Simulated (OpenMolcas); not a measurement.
# Run report: Ni³⁺, multiconfigurational calculation

System: Ni³⁺, among 4 point charges of −2 e at 1.74 Å, tetrahedron (Td), whose field is part of the energies.
Method: state-averaged SS-CASPT2, IPEA shift 0.25, imaginary shift 0.1 hartree, closed shells 3s 3p correlated, active space 7 electrons in the shell 3d, basis ANO-RCC-VDZP, DKH2 scalar Hamiltonian, spin-orbit coupling by RASSI with atomic mean-field integrals (OpenMolcas).

Input:
```
&GATEWAY
Coord
1

Ni 0.0 0.0 0.0
Basis=ANO-RCC-VDZP
Group=NoSym
NoMove
AngMom=0.0 0.0 0.0
AMFI
XField
4 Angstrom 0
1.004589 1.004589 1.004589 -2.000000
1.004589 -1.004589 -1.004589 -2.000000
-1.004589 1.004589 -1.004589 -2.000000
-1.004589 -1.004589 1.004589 -2.000000
&SEWARD
&RASSCF
FileOrb=start.orb
Symmetry=1
Spin=4
nActEl=7 0 0
Inactive=9
Ras2=5
CIRoot=10 10 1
SDav=10
CIMx=300
Iter=120 100
PrWF=0.3
OrbListing=Nothing
MaxOrb=0
>>> COPY $Project.JobIph JOB001
&RASSCF
FileOrb=start.orb
Symmetry=1
Spin=2
nActEl=7 0 0
Inactive=9
Ras2=5
CIRoot=40 40 1
SDav=40
CIMx=300
Iter=120 100
PrWF=0.3
OrbListing=Nothing
MaxOrb=0
>>> COPY $Project.JobIph JOB002
&RASSI
NrOfJobIphs=2 10 40
1 2 3 4 5 6 7 8 9 10
1 2 3 4 5 6 7 8 9 10 11 12 13 14 15 16 17 18 19 20 21 22 23 24 25 26 27
28 29 30 31 32 33 34 35 36 37 38 39 40
IphNames
JOB001
JOB002
EJob
SpinOrbit
DIPRint=1.0
SOCoupling=1000.0
Subsets=2
Property=9
'ANGMOM' 1 'ANGMOM' 2 'ANGMOM' 3 'MLTPL  1' 1 'MLTPL  1' 2 'MLTPL  1' 3
'AMFI' 1 'AMFI' 2 'AMFI' 3
SOProperty=3
'ANGMOM' 1 'ANGMOM' 2 'ANGMOM' 3
>>> COPY JOB001 $Project.JobIph
&CASPT2
Multistate=10 1 2 3 4 5 6 7 8 9 10
NoMult
Frozen=5
IPEA=0.25
Imaginary=0.1
MaxIter=60
WThr=0.0 0.3 0.05
PrWF=0.5
NoMix
>>> COPY JOB002 $Project.JobIph
&CASPT2
Multistate=40 1 2 3 4 5 6 7 8 9 10 11 12 13 14 15 16 17 18 19 20 21 22
23 24 25 26 27 28 29 30 31 32 33 34 35 36 37 38 39 40
NoMult
Frozen=5
IPEA=0.25
Imaginary=0.1
MaxIter=60
WThr=0.0 0.3 0.05
PrWF=0.5
NoMix
```

The file start.orb holds starting orbitals from an earlier step. A driver script formed the levels outside the program, from RASSI's spin-orbit matrix and the CASPT2 energies (for multi-state variants, the effective Hamiltonian), averaged over the components of each term or state. The log and the time are those of the CASPT2 step.

Run as:
```bash
OMP_NUM_THREADS=1 MOLCAS_MEM=1689 MOLCAS_PROJECT=a pymolcas a.inp > a.log  # once for each step of the input, in one work folder
```

Output (extracts):
```
--- CASPT2 ---
Orbital specifications:
      -----------------------

      Symmetry species                           1
                                                 a
      Frozen orbitals                            5
      Inactive orbitals                          4
      Active orbitals                            5
      Secondary orbitals                        20
      Deleted orbitals                           0
      Number of basis functions                 34
Type of calculation                        SS-CASPT2
      Fock operator                              state-specific
      IPEA shift                                 0.25
      Real shift                                 0.00
      Imaginary shift                            0.10
      The input orbitals will be transformed to quasi-canonical
Reference energy:       -1524.2768858817
      E2 (Non-variational):      -0.3707569092
      Shift correction:          -0.0000884975
      E2 (Variational):          -0.3708454066
      Total energy:           -1524.6477312883
      Residual norm:              0.0000000782
      Reference weight:           0.95135
      Contributions to the CASPT2 correlation energy
      Active & Virtual Only:         -0.1486627883
      One Inactive Excited:          -0.1651870498
      Two Inactive Excited:          -0.0569070711
Reference energy:       -1524.2669351323
      E2 (Non-variational):      -0.3698226383
      Shift correction:          -0.0000870992
      E2 (Variational):          -0.3699097375
      Total energy:           -1524.6368448697
      Residual norm:              0.0000000964
      Reference weight:           0.95157
      Contributions to the CASPT2 correlation energy
      Active & Virtual Only:         -0.1480014362
      One Inactive Excited:          -0.1648932331
      Two Inactive Excited:          -0.0569279689
::    CASPT2 Root  1     Total energy:  -1524.64773129
::    CASPT2 Root  2     Total energy:  -1524.63684487
::    CASPT2 Root  3     Total energy:  -1524.63794067
::    CASPT2 Root  4     Total energy:  -1524.63804788
::    CASPT2 Root  5     Total energy:  -1524.63088585
::    CASPT2 Root  6     Total energy:  -1524.63100956
::    CASPT2 Root  7     Total energy:  -1524.63055179
::    CASPT2 Root  8     Total energy:  -1524.55375399
::    CASPT2 Root  9     Total energy:  -1524.55361343
::    CASPT2 Root 10     Total energy:  -1524.55378545
--- CASPT2 ---
Orbital specifications:
      -----------------------

      Symmetry species                           1
                                                 a
      Frozen orbitals                            5
      Inactive orbitals                          4
      Active orbitals                            5
      Secondary orbitals                        20
      Deleted orbitals                           0
      Number of basis functions                 34
Type of calculation                        SS-CASPT2
      Fock operator                              state-specific
      IPEA shift                                 0.25
      Real shift                                 0.00
      Imaginary shift                            0.10
      The input orbitals will be transformed to quasi-canonical
Reference energy:       -1524.1719005654
      E2 (Non-variational):      -0.3805120066
      Shift correction:          -0.0000911946
      E2 (Variational):          -0.3806032012
      Total energy:           -1524.5525037666
      Residual norm:              0.0000005398
      Reference weight:           0.94950
      Contributions to the CASPT2 correlation energy
      Active & Virtual Only:         -0.1524576468
      One Inactive Excited:          -0.1693731337
      Two Inactive Excited:          -0.0586812260
Reference energy:       -1524.1719005654
      E2 (Non-variational):      -0.3808197476
      Shift correction:          -0.0000916278
      E2 (Variational):          -0.3809113754
      Total energy:           -1524.5528119408
      Residual norm:              0.0000005404
      Reference weight:           0.94940
      Contributions to the CASPT2 correlation energy
      Active & Virtual Only:         -0.1525544259
      One Inactive Excited:          -0.1695909072
      Two Inactive Excited:          -0.0586744145
::    CASPT2 Root  1     Total energy:  -1524.55250377
::    CASPT2 Root  2     Total energy:  -1524.55281194
::    CASPT2 Root  3     Total energy:  -1524.55203916
::    CASPT2 Root  4     Total energy:  -1524.55204372
::    CASPT2 Root  5     Total energy:  -1524.55219878
::    CASPT2 Root  6     Total energy:  -1524.55183772
::    CASPT2 Root  7     Total energy:  -1524.54876990
::    CASPT2 Root  8     Total energy:  -1524.54878681
::    CASPT2 Root  9     Total energy:  -1524.54881224
::    CASPT2 Root 10     Total energy:  -1524.52691064
::    CASPT2 Root 11     Total energy:  -1524.52710201
::    CASPT2 Root 12     Total energy:  -1524.52711487
::    CASPT2 Root 13     Total energy:  -1524.52032161
::    CASPT2 Root 14     Total energy:  -1524.52017262
::    CASPT2 Root 15     Total energy:  -1524.52028122
::    CASPT2 Root 16     Total energy:  -1524.51539005
::    CASPT2 Root 17     Total energy:  -1524.51577064
::    CASPT2 Root 18     Total energy:  -1524.52094591
::    CASPT2 Root 19     Total energy:  -1524.52062709
::    CASPT2 Root 20     Total energy:  -1524.52062818
::    CASPT2 Root 21     Total energy:  -1524.51340974
::    CASPT2 Root 22     Total energy:  -1524.51340418
::    CASPT2 Root 23     Total energy:  -1524.51430197
::    CASPT2 Root 24     Total energy:  -1524.51288846
::    CASPT2 Root 25     Total energy:  -1524.51278698
::    CASPT2 Root 26     Total energy:  -1524.51243233
::    CASPT2 Root 27     Total energy:  -1524.50487014
::    CASPT2 Root 28     Total energy:  -1524.50513848
::    CASPT2 Root 29     Total energy:  -1524.43900318
::    CASPT2 Root 30     Total energy:  -1524.43737107
```

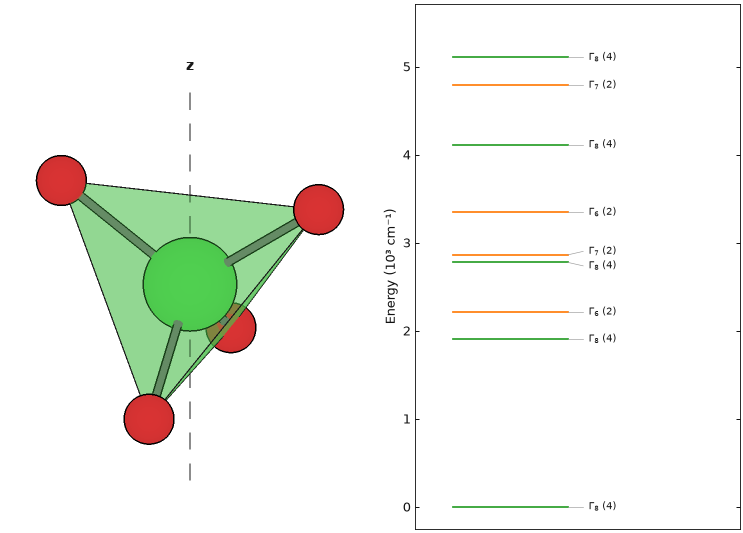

Ni³⁺ (3d⁷) among 4 point charges of −2 e at 1.74 Å, arranged as: tetrahedron (Td), with its levels. Labels give the representation in O, Td, D4 or D3 as the site allows (double group for half-integer spin) where it could be assigned and, in brackets, the degeneracy; spin-free states, where drawn, share the zero of the spin-orbit levels. The ground level is Γ₈, 4-fold degenerate, 100 % from states of spin multiplicity 4. The next level lies at 1,900 cm⁻¹ (Γ₈).

Results in brief:

- outcome: converged; degenerate states are split by up to 264 cm⁻¹
- energy of the lowest spin-free term: −1524.64773 hartree
- energy of the lowest spin-orbit level: −1524.64975 hartree
- CASPT2 correlation energy: −0.3708 hartree
- largest spread among components of a term: 264.0 cm⁻¹
- lowest reference weight: 0.945
- hardware: 1 thread of Intel Xeon (Granite Rapids), 12 GiB of memory available, shared host
- wall time: 2.8 s
- peak memory: 0.35 GiB

Remarks:

The components of ⁴T2, which symmetry makes degenerate, are split by 264 cm⁻¹ in CASPT2, and those of 10 more by over 50 cm⁻¹. This is an artefact; the levels of such states rest on averages and are uncertain by about as much. To bear in mind: point charges lack covalency, field too small at true ligand charges.
